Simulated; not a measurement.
# ZnSe (Stilleite): band edges against volume

How do the gap and the masses of ZnSe (Stilleite) follow its volume?

Method: DFT r2SCAN, spin-orbit coupling, plane waves, PAW; PAW set soft_1.

### Step 1. Set-up

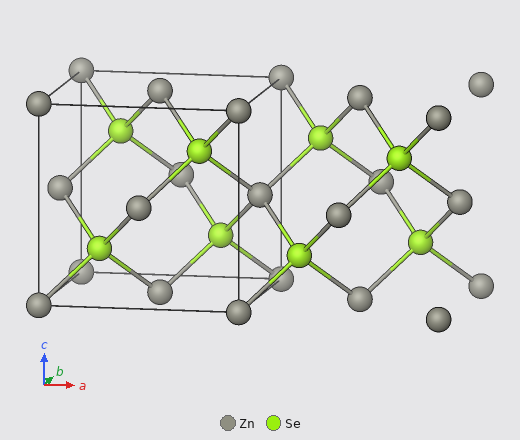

The starting structure, seen slightly off an axis (zinc grey, selenium green). 2×1×1 cells are drawn. This picture shows the conventional cell, with its axes. Bonds to atoms that aren't drawn are left out. Some periodic images of atoms are drawn too.

### Step 2. Tight relaxation

The runs that follow take small differences, which need a base closer to rest than an ordinary relaxation gives.

Contents of input.yaml:

```yaml
crystal:
  lattice:
    - [0.0, 2.8338, 2.8338]
    - [2.8338, 0.0, 2.8338]
    - [2.8338, 2.8338, 0.0]
  atoms:
    - { symbol: Zn, position: [0.0, 0.0, 0.0] }
    - { symbol: Se, position: [0.75, 0.75, 0.75] }
kpoints:
  mp_grid: { grid: [6, 6, 6] }
hamiltonian:
  xc: r2scan
  pseudopotentials: { kind: paw_fr, paw: { folder: soft_1 } }
scf:
  occupations: { method: fixed }
output:
  forces: true
  stress: true
  eigenvalues: true
magnetization:
  noncollinear: true
  spin_orbit: true
relax:
  adjacent_minimum: "off"
  f_tol: 0.001
  max_steps: 60
  cell: { stress_tol: 0.01 }
```

Command:

```console
$ dft run input.yaml --threads 4 --pin off --max-ram 9216MiB --backend cpu --events-out ev --progress --plain --runs-dir out
```

Numbers of over 12 decimals in the logs are rounded to 6 here.

The program printed:

```text
Engine: dft, x86_64-unknown-linux-gnu
Pseudopotentials: kind: paw_fr
Pseudopotential: Zn, paw, valence charge 12, recommended cutoff 500 eV (meta_gga), soft_1/Zn.paw
Pseudopotential: Se, paw, valence charge 16, recommended cutoff 500 eV (meta_gga), soft_1/Se.paw
Functional definition: r2SCAN
  parameter k0 = 0.174
  parameter k1 = 0.065
  parameter a1 = 4.9479
[...]
--- Relaxed structure (2 steps of the walk, 2 accepted, 1 SCFs on fresh bases) ---
  F+E_penalty+E_count = -8799.99473220 eV   max|allowed force component| = 2.299e-17 eV/Å   (the final SCF, on the basis selected at the relaxed cell)
  cell:  # Å, volume = 45.4957 Å³
    - [0, 2.833437, 2.833437]
    - [2.833437, 0, 2.833437]
    - [2.833437, 2.833437, 0]
  atoms:
    - { symbol: Zn, position: [0, 0, 0] }
    - { symbol: Se, position: [0.75, 0.75, 0.75] }
[key lines of the parts left out:]
SCF converged after 6 iterations
Magnetization: |M| = 0.0000 μB,  M = (+0.0000, +0.0000, +0.0000) μB
Free energy (F): -8799.994732 eV
Fermi energy:    6.356276 eV
P = ⅓ Tr σ = -0.0069 GPa (-0.069 kbar)
```

Elapsed: 58 s, on 4 threads of Intel Xeon at 2.50GHz (Skylake/Cascade Lake), shared host; peak memory 0.72 GiB; 1.8 min of CPU time.

Little changed from the start: no atom moved by 0.005 Å and no cell edge by 0.1 %.

Numbers from this step:

```
free energy                         : -8799.9947 eV
pressure                            : -0.006908 GPa
energy per atom                     : -4399.9974 eV
volume per atom                     : 22.75 Å³/atom
VBM k                               : 0, 0, 0
CBM k                               : 0, 0, 0
gap on the ground-state mesh        : 1.739 eV
direct gap on the ground-state mesh : 1.739 eV
```

### Step 3. Cell, V/V0 = 1

A single point: the atoms stay put, and the electrons are solved self-consistently.

The unstrained member of the series.

input.yaml, the sections that differ from step 2:

```yaml
crystal:
  lattice:
    - [0.0, 2.8334372937, 2.8334372937]
    - [2.8334372937, 0.0, 2.8334372937]
    - [2.8334372937, 2.8334372937, 0.0]
  atoms:
    - { symbol: Zn, position: [0.0, 0.0, 0.0] }
    - { symbol: Se, position: [0.75, 0.75, 0.75] }
scf:
  occupations: { method: gaussian, width: 0.02 }
# kpoints, hamiltonian, output, magnetization: as in step 2
# relax: removed
```

The program printed:

```text
[...]
Crystal: 2 atoms, lattice volume = 45.496 Å³
Basis set: ecut = 500 eV, 1139 PW (Γ), exchange–correlation on 120×120×120 points (64 copies of the dense FFT grid, shifted against one another)
Bands: 36, of which v1, the nominal top of the filled ones, is band 28 counted from 1 (27 counted from 0)
[...]
k-point 0: bands = [... 24 lower, 6.3563, 6.3563, 6.3563, 6.3563, 8.0950, 8.0950, 12.4572, 12.4572, ... 4 higher]
  k-point 1: bands = [... 24 lower, 5.8645, 5.8645, 6.0903, 6.1024, 9.3003, 9.3003, 12.6045, 12.6045, ... 4 higher]
  k-point 2: bands = [... 24 lower, 5.4271, 5.4271, 5.6480, 5.6599, 9.4283, 9.4283, 13.1807, 13.1807, ... 4 higher]
  k-point 15: bands = [... 24 lower, 3.4469, 3.5839, 3.6701, 3.6744, 11.0620, 11.0833, 11.4575, 11.5532, ... 4 higher]
[key lines of the parts left out:]
SCF converged after 8 iterations
Magnetization: |M| = 0.0000 μB,  M = (+0.0000, +0.0000, +0.0000) μB
Free energy (F): -8799.994732 eV
Fermi energy:    7.225738 eV
P = ⅓ Tr σ = -0.0070 GPa (-0.070 kbar)
```

The job ended after 25 s (4 threads; peak memory 0.69 GiB).

The pressure is -0.01 GPa.

The run ends at a pressure of -0.01 GPa.

### Step 4. Band edges, V/V0 = 1

Central differences along 13 directions give the curvature at each extremum. Two step lengths are used, which the caption names.

input.yaml, the sections that differ from step 3:

```yaml
scf:
  occupations: { method: gaussian, width: 0.01 }
  n_extra_bands: 16
output:
  eigenvalues: true
  eigenstates:
    kpoints:
      - [0.0, 0.0, 0.0]
      - [0.0, 0.003607644, 0.003607644]
      - [0.003607644, 0.0, 0.003607644]
      - [0.003607644, 0.003607644, 0.0]
      - [0.00255099, 0.00255099, 0.00510198]
      - [-0.00255099, 0.00255099, 0.0]
      - [0.00255099, 0.00510198, 0.00255099]
      - [-0.00255099, 0.0, 0.00255099]
      [... 98 more points cut here ...]
checkpoint:
  read: start.run
  write: ck
  compress: false
  write_wavefunctions: false
  write_every: 100000
# crystal, kpoints, hamiltonian, magnetization: as in step 3
```

The program printed:

```text
[...]
Crystal: 2 atoms, lattice volume = 45.496 Å³
Basis set: ecut = 500 eV, 1139 PW (Γ), exchange–correlation on 120×120×120 points (64 copies of the dense FFT grid, shifted against one another)
Bands: 44, of which v1, the nominal top of the filled ones, is band 28 counted from 1 (27 counted from 0)
Symmetry: 24 space group operations + 24 with time reversal
[...]
k-point 0: bands = [... 24 lower, 6.3563, 6.3563, 6.3563, 6.3563, 8.0950, 8.0950, 12.4572, 12.4572, ... 12 higher]
  k-point 1: bands = [... 24 lower, 5.8645, 5.8645, 6.0903, 6.1024, 9.3003, 9.3003, 12.6045, 12.6045, ... 12 higher]
  k-point 2: bands = [... 24 lower, 5.4271, 5.4271, 5.6480, 5.6599, 9.4283, 9.4283, 13.1807, 13.1807, ... 12 higher]
  k-point 15: bands = [... 24 lower, 3.4469, 3.5839, 3.6701, 3.6744, 11.0620, 11.0833, 11.4575, 11.5532, ... 12 higher]
[key lines of the parts left out:]
SCF converged after 3 iterations
Magnetization: |M| = 0.0000 μB,  M = (+0.0000, +0.0000, +0.0000) μB
Free energy (F): -8799.994732 eV
Fermi energy:    7.225682 eV
```

Elapsed: 42 s, on 4 threads; peak memory 0.73 GiB.

Principal masses from central differences at 0.008 and 0.03 1/Å; none where several bands meet, where no mass tensor could be fitted or where the gap at the point is too small for a parabola. Band extrema:

| band | point | k1 | k2 | k3 | valleys in the zone | degeneracy | E - E_VBM (eV) | direct gap there (eV) | m1 (m_e) | m2 (m_e) | m3 (m_e) | DOS mass of one valley (m_e) | conductivity mass (m_e) | non-parabolicity (1/eV) |
| --- | --- | --- | --- | --- | --- | --- | --- | --- | --- | --- | --- | --- | --- | --- |
| conduction | Γ | 0 | 0 | 0 | 1 | 2 | 1.739 | 1.739 | 0.123 | 0.123 | 0.123 | 0.123 | 0.123 | - |
| valence | Γ | 0 | 0 | 0 | 1 | 4 | 0 | 1.739 | - | - | - | - | - | - |

The gap is 1.739 eV.

### Step 5. Cell, V/V0 = 0.98

The volume is imposed; shape and ions relax where symmetry leaves them free.

The cell differs from the one that the last finished run ended in (a 4.007 → 3.980 Å, b 4.007 → 3.980 Å, c 4.007 → 3.980 Å).

input.yaml, the sections that differ from step 4:

```yaml
crystal:
  lattice:
    - [0.0, 2.814420363, 2.814420363]
    - [2.814420363, 0.0, 2.814420363]
    - [2.814420363, 2.814420363, 0.0]
  atoms:
    - { symbol: Zn, position: [0.0, 0.0, 0.0] }
    - { symbol: Se, position: [0.75, 0.75, 0.75] }
scf:
  occupations: { method: gaussian, width: 0.02 }
output:
  forces: true
  stress: true
  eigenvalues: true
# kpoints, hamiltonian, magnetization: as in step 4
# checkpoint: removed
```

The program printed:

```text
[...]
Crystal: 2 atoms, lattice volume = 44.586 Å³
Basis set: ecut = 500 eV, 1139 PW (Γ), exchange–correlation on 120×120×120 points (64 copies of the dense FFT grid, shifted against one another)
Bands: 36, of which v1, the nominal top of the filled ones, is band 28 counted from 1 (27 counted from 0)
[...]
k-point 0: bands = [... 24 lower, 6.6328, 6.6328, 6.6328, 6.6328, 8.4584, 8.4584, 12.7245, 12.7245, ... 4 higher]
  k-point 1: bands = [... 24 lower, 6.1310, 6.1310, 6.3568, 6.3694, 9.6532, 9.6532, 12.9053, 12.9053, ... 4 higher]
  k-point 2: bands = [... 24 lower, 5.6787, 5.6787, 5.8994, 5.9118, 9.7488, 9.7488, 13.4584, 13.4584, ... 4 higher]
  k-point 15: bands = [... 24 lower, 3.6393, 3.7733, 3.8560, 3.8591, 11.3244, 11.3454, 11.7801, 11.8734, ... 4 higher]
[key lines of the parts left out:]
SCF converged after 8 iterations
Magnetization: |M| = 0.0000 μB,  M = (+0.0000, +0.0000, +0.0000) μB
Free energy (F): -8799.990958 eV
Fermi energy:    7.545663 eV
P = ⅓ Tr σ = 1.3685 GPa (13.685 kbar)
```

The job ended after 22 s (4 threads; peak memory 0.69 GiB).

The pressure is 1.37 GPa.

The run ends at a pressure of 1.37 GPa.

### Step 6. Band edges, V/V0 = 0.98

input.yaml, the sections that differ from step 5:

```yaml
scf:
  occupations: { method: gaussian, width: 0.01 }
  n_extra_bands: 16
output:
  eigenvalues: true
  eigenstates:
    kpoints:
      - [0.0, 0.0, 0.0]
      - [0.0, 0.003583431, 0.003583431]
      - [0.003583431, 0.0, 0.003583431]
      - [0.003583431, 0.003583431, 0.0]
      - [0.002533869, 0.002533869, 0.005067737]
      - [-0.002533869, 0.002533869, 0.0]
      - [0.002533869, 0.005067737, 0.002533869]
      - [-0.002533869, 0.0, 0.002533869]
      [... 98 more points cut here ...]
checkpoint:
  read: start.run
  write: ck
  compress: false
  write_wavefunctions: false
  write_every: 100000
# crystal, kpoints, hamiltonian, magnetization: as in step 5
```

The program printed:

```text
[...]
Crystal: 2 atoms, lattice volume = 44.586 Å³
Basis set: ecut = 500 eV, 1139 PW (Γ), exchange–correlation on 120×120×120 points (64 copies of the dense FFT grid, shifted against one another)
Bands: 44, of which v1, the nominal top of the filled ones, is band 28 counted from 1 (27 counted from 0)
Symmetry: 24 space group operations + 24 with time reversal
[...]
k-point 0: bands = [... 24 lower, 6.6328, 6.6328, 6.6328, 6.6328, 8.4584, 8.4584, 12.7244, 12.7244, ... 12 higher]
  k-point 1: bands = [... 24 lower, 6.1310, 6.1310, 6.3568, 6.3694, 9.6533, 9.6533, 12.9053, 12.9053, ... 12 higher]
  k-point 2: bands = [... 24 lower, 5.6787, 5.6787, 5.8994, 5.9118, 9.7488, 9.7488, 13.4584, 13.4584, ... 12 higher]
  k-point 15: bands = [... 24 lower, 3.6393, 3.7733, 3.8560, 3.8591, 11.3244, 11.3454, 11.7801, 11.8734, ... 12 higher]
[key lines of the parts left out:]
SCF converged after 3 iterations
Magnetization: |M| = 0.0000 μB,  M = (+0.0000, +0.0000, +0.0000) μB
Free energy (F): -8799.990958 eV
Fermi energy:    7.545610 eV
```

It took 45 s on 4 threads; peak memory 0.73 GiB; 1.9 min of CPU time.

Principal masses from central differences at 0.008 and 0.03 1/Å; none where several bands meet, where no mass tensor could be fitted or where the gap at the point is too small for a parabola. Band extrema:

| band | point | k1 | k2 | k3 | valleys in the zone | degeneracy | E - E_VBM (eV) | direct gap there (eV) | m1 (m_e) | m2 (m_e) | m3 (m_e) | DOS mass of one valley (m_e) | conductivity mass (m_e) | non-parabolicity (1/eV) |
| --- | --- | --- | --- | --- | --- | --- | --- | --- | --- | --- | --- | --- | --- | --- |
| conduction | Γ | 0 | 0 | 0 | 1 | 2 | 1.826 | 1.826 | 0.126 | 0.126 | 0.126 | 0.126 | 0.126 | - |
| valence | Γ | 0 | 0 | 0 | 1 | 4 | 0 | 1.826 | - | - | - | - | - | - |

The gap is 1.826 eV, +87 meV against the first member of the series.

### Step 7. Cell, V/V0 = 1.02

The cell differs from the one that the last finished run ended in (a 3.980 → 4.034 Å, b 3.980 → 4.034 Å, c 3.980 → 4.034 Å).

input.yaml, the sections that differ from step 6:

```yaml
crystal:
  lattice:
    - [0.0, 2.8522023259, 2.8522023259]
    - [2.8522023259, 0.0, 2.8522023259]
    - [2.8522023259, 2.8522023259, 0.0]
  atoms:
    - { symbol: Zn, position: [0.0, 0.0, 0.0] }
    - { symbol: Se, position: [0.75, 0.75, 0.75] }
scf:
  occupations: { method: gaussian, width: 0.02 }
output:
  forces: true
  stress: true
  eigenvalues: true
# kpoints, hamiltonian, magnetization: as in step 6
# checkpoint: removed
```

The program printed:

```text
[...]
Crystal: 2 atoms, lattice volume = 46.406 Å³
Basis set: ecut = 500 eV, 1243 PW (Γ), exchange–correlation on 120×120×120 points (64 copies of the dense FFT grid, shifted against one another)
Bands: 36, of which v1, the nominal top of the filled ones, is band 28 counted from 1 (27 counted from 0)
[...]
k-point 0: bands = [... 24 lower, 6.0914, 6.0914, 6.0914, 6.0914, 7.7462, 7.7462, 12.1996, 12.1996, ... 4 higher]
  k-point 1: bands = [... 24 lower, 5.6092, 5.6092, 5.8350, 5.8466, 8.9607, 8.9607, 12.3159, 12.3159, ... 4 higher]
  k-point 2: bands = [... 24 lower, 5.1859, 5.1859, 5.4070, 5.4184, 9.1196, 9.1196, 12.9132, 12.9132, ... 4 higher]
  k-point 15: bands = [... 24 lower, 3.2624, 3.4021, 3.4918, 3.4972, 10.8097, 10.8314, 11.1449, 11.2427, ... 4 higher]
[key lines of the parts left out:]
SCF converged after 8 iterations
Magnetization: |M| = 0.0000 μB,  M = (+0.0000, +0.0000, +0.0000) μB
Free energy (F): -8799.991144 eV
Fermi energy:    6.918901 eV
P = ⅓ Tr σ = -1.2418 GPa (-12.418 kbar)
```

Wall time 25 s (4 threads); peak memory 0.71 GiB; 40 s of CPU time.

The pressure is -1.24 GPa.

The run ends at a pressure of -1.24 GPa.

### Step 8. Band edges, V/V0 = 1.02

input.yaml, the sections that differ from step 7:

```yaml
scf:
  occupations: { method: gaussian, width: 0.01 }
  n_extra_bands: 16
output:
  eigenvalues: true
  eigenstates:
    kpoints:
      - [0.0, 0.0, 0.0]
      - [0.0, 0.003631537, 0.003631537]
      - [0.003631537, 0.0, 0.003631537]
      - [0.003631537, 0.003631537, 0.0]
      - [0.002567884, 0.002567884, 0.005135769]
      - [-0.002567884, 0.002567884, 0.0]
      - [0.002567884, 0.005135769, 0.002567884]
      - [-0.002567884, 0.0, 0.002567884]
      [... 98 more points cut here ...]
checkpoint:
  read: start.run
  write: ck
  compress: false
  write_wavefunctions: false
  write_every: 100000
# crystal, kpoints, hamiltonian, magnetization: as in step 7
```

The program printed:

```text
[...]
Crystal: 2 atoms, lattice volume = 46.406 Å³
Basis set: ecut = 500 eV, 1243 PW (Γ), exchange–correlation on 120×120×120 points (64 copies of the dense FFT grid, shifted against one another)
Bands: 44, of which v1, the nominal top of the filled ones, is band 28 counted from 1 (27 counted from 0)
Symmetry: 24 space group operations + 24 with time reversal
[...]
k-point 0: bands = [... 24 lower, 6.0914, 6.0914, 6.0914, 6.0914, 7.7462, 7.7462, 12.1996, 12.1996, ... 12 higher]
  k-point 1: bands = [... 24 lower, 5.6092, 5.6092, 5.8350, 5.8466, 8.9607, 8.9607, 12.3159, 12.3159, ... 12 higher]
  k-point 2: bands = [... 24 lower, 5.1859, 5.1859, 5.4070, 5.4184, 9.1196, 9.1196, 12.9132, 12.9132, ... 12 higher]
  k-point 15: bands = [... 24 lower, 3.2624, 3.4021, 3.4918, 3.4972, 10.8097, 10.8314, 11.1449, 11.2427, ... 12 higher]
[key lines of the parts left out:]
SCF converged after 3 iterations
Magnetization: |M| = 0.0000 μB,  M = (+0.0000, +0.0000, +0.0000) μB
Free energy (F): -8799.991144 eV
Fermi energy:    6.918849 eV
```

It took 50 s on 4 threads; peak memory 0.75 GiB.

Principal masses from central differences at 0.008 and 0.03 1/Å; none where several bands meet, where no mass tensor could be fitted or where the gap at the point is too small for a parabola. Band extrema:

| band | point | k1 | k2 | k3 | valleys in the zone | degeneracy | E - E_VBM (eV) | direct gap there (eV) | m1 (m_e) | m2 (m_e) | m3 (m_e) | DOS mass of one valley (m_e) | conductivity mass (m_e) | non-parabolicity (1/eV) |
| --- | --- | --- | --- | --- | --- | --- | --- | --- | --- | --- | --- | --- | --- | --- |
| conduction | Γ | 0 | 0 | 0 | 1 | 2 | 1.655 | 1.655 | 0.12 | 0.12 | 0.12 | 0.12 | 0.12 | 0.6 |
| valence | Γ | 0 | 0 | 0 | 1 | 4 | 0 | 1.655 | - | - | - | - | - | - |

The gap is 1.655 eV, -84 meV against the first member of the series.

### Step 9. Cell, V/V0 = 0.96

The cell differs from the one that the last finished run ended in (a 4.034 → 3.953 Å, b 4.034 → 3.953 Å, c 4.034 → 3.953 Å).

input.yaml, the sections that differ from step 8:

```yaml
crystal:
  lattice:
    - [0.0, 2.7951429062, 2.7951429062]
    - [2.7951429062, 0.0, 2.7951429062]
    - [2.7951429062, 2.7951429062, 0.0]
  atoms:
    - { symbol: Zn, position: [0.0, 0.0, 0.0] }
    - { symbol: Se, position: [0.75, 0.75, 0.75] }
scf:
  occupations: { method: gaussian, width: 0.02 }
output:
  forces: true
  stress: true
  eigenvalues: true
# kpoints, hamiltonian, magnetization: as in step 8
# checkpoint: removed
```

The program printed:

```text
[...]
Crystal: 2 atoms, lattice volume = 43.676 Å³
Basis set: ecut = 500 eV, 1067 PW (Γ), exchange–correlation on 120×120×120 points (64 copies of the dense FFT grid, shifted against one another)
Bands: 36, of which v1, the nominal top of the filled ones, is band 28 counted from 1 (27 counted from 0)
[...]
k-point 1: bands = [... 24 lower, 6.4093, 6.4093, 6.6351, 6.6483, 10.0200, 10.0200, 13.2193, 13.2193, ... 4 higher]
  k-point 2: bands = [... 24 lower, 5.9414, 5.9414, 6.1620, 6.1749, 10.0819, 10.0819, 13.7468, 13.7468, ... 4 higher]
  k-point 15: bands = [... 24 lower, 3.8399, 3.9706, 4.0501, 4.0519, 11.5974, 11.6184, 12.1132, 12.2037, ... 4 higher]
[key lines of the parts left out:]
SCF converged after 8 iterations
Magnetization: |M| = 0.0000 μB,  M = (+0.0000, +0.0000, +0.0000) μB
Free energy (F): -8799.978918 eV
Fermi energy:    7.879561 eV
P = ⅓ Tr σ = 2.9005 GPa (29.005 kbar)
```

Elapsed: 27 s, on 4 threads; peak memory 0.69 GiB.

The pressure is 2.90 GPa.

The run ends at a pressure of 2.90 GPa.

(Part 1 of 3 ends here.)

[Launcher and loader lines and one remark on files are left out of these logs.]

[Logs are printed without paths, hosts, clocks, repeated set-up lines and the standing remarks that a program may print on its own settings, such as how far it seeks lower states.]

[Hosts, paths, dates, database ids (printed as entryN), source tags and the programs' standing remarks are cut or masked in the printed files.]
